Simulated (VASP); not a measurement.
# DyB₂C₂: which moments are parallel?

DyB₂C₂, tetragonal, space group P4/mbm (No. 127). Collinear spins, PBE+U in VASP. Red arrows stand for moments up, blue ones for moments down; the arrows' direction in space is only a way to draw them. Other atoms are drawn small. Thin lines mark a cell that repeats in the calculation.

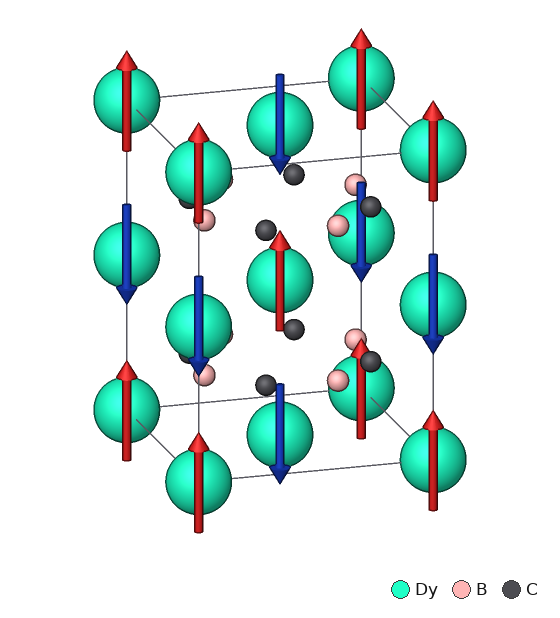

The Dy atoms carry 4.94 μB each, as VASP attributes them to the atoms. Counted once each, as many moments point up as down, so the order is antiferromagnetic; the picture shows some atoms more than once. Seen from any one Dy atom, both Dy at 3.54 Å are antiparallel; all four Dy at 3.78 Å are antiparallel; all eight Dy at 5.18 Å are parallel. One run doesn't tell whether another order has a lower energy.

Cost of the run (VASP, SCF, PBE+U, spin-polarised, DyB2C2, 20 atoms, k-mesh 6×6×5, cutoff 480 eV): 17 min of wall time on 4 MPI ranks of Intel Xeon 6975P-C (Granite Rapids), shared host.
